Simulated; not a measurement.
# Spectral function of monolayer C₃N₄

A single sheet of C₃N₄, cut from the crystal (space group R3m), with relaxed atoms (a = 4.784 Å in the plane). On the left, the states along lines of the zone; on the right, cuts at fixed wave vector, each scaled to its own maximum. Computed with r²SCAN (a plane-wave cutoff of 500 eV and 6 × 6 × 1 k-points). Zero is the highest filled state on the path.

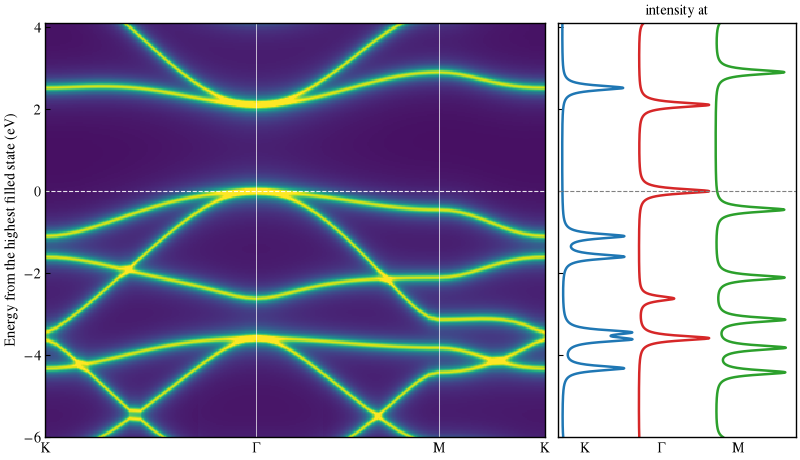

The gap on the path is 2.11 eV and direct, at Γ. Read downwards, the filled peaks at K begin at −1.10, −1.60, −3.45 and −3.61 eV.

For this picture levels are drawn 140 meV wide (full width at half height), and joined by number between the computed points, so a crossing can look like a narrow gap; bright means much weight. Intensities here are pure spectral weight; light polarisation and matrix elements would change them. Photoemission itself sees only the part below zero. Whether C₃N₄ takes this crystal structure at room conditions isn't tested here. Gaps from this functional are too small as a rule. Spin–orbit coupling is left out.

Measured cost: 16 s on 2 threads of Intel Xeon 6975P-C (Granite Rapids), shared host (SCF, states at listed k-points, fields at the nuclei and DOS, r2SCAN, C3N4, 7 atoms, k-mesh 6×6×1, cutoff 500 eV).
